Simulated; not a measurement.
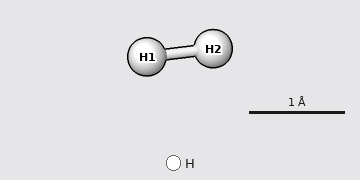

The starting structure (ball-and-stick view, seen at a tilt; atoms are numbered from 1 in the order of the input). Bond lengths as drawn: H–H 0.75 Å.

# H2: geometry relaxation

The run: geometry relaxation of H2. Method and program: RKS PBE0-D4/def2-TZVP.

Figures and captions count atoms from 1; the log counts them from 0 in places.

### Input file
```yaml
crystal:
  periodic: [false, false, false]
  atoms:
    - {symbol: H, position_ang: [-1.163520, 2.271243, 0.363181]}
    - {symbol: H, position_ang: [-1.810757, 2.625796, 0.245621]}
basis:
  gaussian: {orbitals: def2-TZVP}
hamiltonian: {xc: pbe0, dispersion: d4}
relax: {f_tol: 0.005, max_steps: 200}
```

Launch command:
```bash
dft run in.yaml --threads 4 --pin off --events-out ev --progress --plain --max-ram 9574MiB
```

### What the program printed
```
Functional definition: PBE0
  name "PBE0"
  cite "Adamo & Barone, J. Chem. Phys. 110, 6158 (1999) doi:10.1063/1.478522"
  cite "Perdew, Burke & Ernzerhof, Phys. Rev. Lett. 77, 3865 (1996) doi:10.1103/PhysRevLett.77.3865"
  parent pbe
  parameter a = 0.25
  parameter kappa = 0.804
  parameter beta = 0.06672455060314922
  exchange = (1 - a)*pbe_x(kappa = kappa, mu = beta*pi^2/3) + a*exact_x
  correlation = pbe_c(beta = beta)
88 factors; their error is unknown
mean field evaluation 1: about -31.7046 eV, gradient 5.0e0 eV
mean field evaluation 2: about -31.7888 eV, gradient 7.3e-1 eV
mean field evaluation 4: about -31.7886 eV, gradient 6.0e-2 eV
mean field evaluation 8: about -31.7886 eV, gradient 1.7e-5 eV
mean field -31.78862752 eV, -1.1682105144 hartree, gradient 1.7e-5 eV, S^2 0.000000; 0 other end points of the search recorded, 0 dependent functions left out
the calculation of the forces begins
reference -31.78864339 eV, -1.1682110976 hartree; 1, 1 occupied and 11, 11 virtual orbitals, 88 factors
relax step   1: F+E_penalty+E_count = -31.79023446 eV  Δ(F+E_penalty+E_count) = +0.000e0 eV  max|allowed force component| = 3.660e-2 eV/Å  Δτ_max = 0.0000 Å  (15 SCF iters, accepted)
these checks for a lower state are left out or cut short: starts, cluster_reference, orbital_swaps, neighbouring_geometries, increment
88 factors; their error is unknown
mean field -31.78865274 eV, -1.1682114409 hartree, gradient 8.3e-5 eV, S^2 0.000000; 0 other end points of the search recorded, 0 dependent functions left out
the calculation of the forces begins
reference -31.78866860 eV, -1.1682120238 hartree; 1, 1 occupied and 11, 11 virtual orbitals, 88 factors
relax step   2: F+E_penalty+E_count = -31.79025928 eV  Δ(F+E_penalty+E_count) = -2.482e-5 eV  max|allowed force component| = 8.911e-4 eV/Å  Δτ_max = 0.0006 Å  (12 SCF iters, accepted)
88 factors; their error is unknown
mean field evaluation 16: about -31.7887 eV, gradient 8.3e-5 eV
mean field -31.78865274 eV, -1.1682114409 hartree, gradient 8.3e-5 eV, S^2 0.000000; 1 other end points of the search recorded, 0 dependent functions left out
the calculation of the forces begins
reference -31.78866860 eV, -1.1682120238 hartree; 1, 1 occupied and 11, 11 virtual orbitals, 88 factors
Total energy: -31.79027515 eV, -1.1682710634 hartree
Atom 0 at    -1.164016     2.271515     0.363091 Å, force    -0.000891     0.000488    -0.000162 eV/Å
Atom 1 at    -1.810261     2.625524     0.245711 Å, force     0.000891    -0.000488     0.000162 eV/Å
Dipole moment:     0.000000    -0.000000    -0.000000 e Å
```

### Trajectory as extended XYZ (Å, eV, eV/Å), 2 frames, from step=1 to step=2
```
2
Properties=species:S:1:pos:R:3:forces:R:3 step=1 energy=-31.79023
H    -1.1635    2.2712    0.3632   -0.0366   0.0200  -0.0066
H    -1.8108    2.6258    0.2456    0.0366  -0.0200   0.0066
2
Properties=species:S:1:pos:R:3:forces:R:3 step=2 energy=-31.79026
H    -1.1640    2.2715    0.3631   -0.0009   0.0005  -0.0002
H    -1.8103    2.6255    0.2457    0.0009  -0.0005   0.0002
```

### Results in brief

```json
{"quantity": "outcome", "value": "converged"}
{"quantity": "total energy", "value": "−31.7903 eV"}
{"quantity": "mean-field energy", "value": "−31.7887 eV"}
{"quantity": "dispersion energy", "value": "−0.0016 eV"}
{"quantity": "SCF solution under orbital rotations", "value": "stable"}
{"quantity": "largest force (length of the vector) at the end", "value": "0.001 eV/Å"}
{"quantity": "dipole moment", "value": "0.00 D"}
{"quantity": "hardware", "value": "4 threads of Intel Xeon @ 2.50GHz, 180 GiB of memory available, shared host"}
{"quantity": "peak memory", "value": "0.56 GiB"}
```

Timing: the PBE0-D4/def2-TZVP relaxation behind this (2 atoms in its input) needed 0.35 s on 4 threads of Intel Xeon at 2.5 GHz. The machine was shared, so the time is rough. The program was a development build.
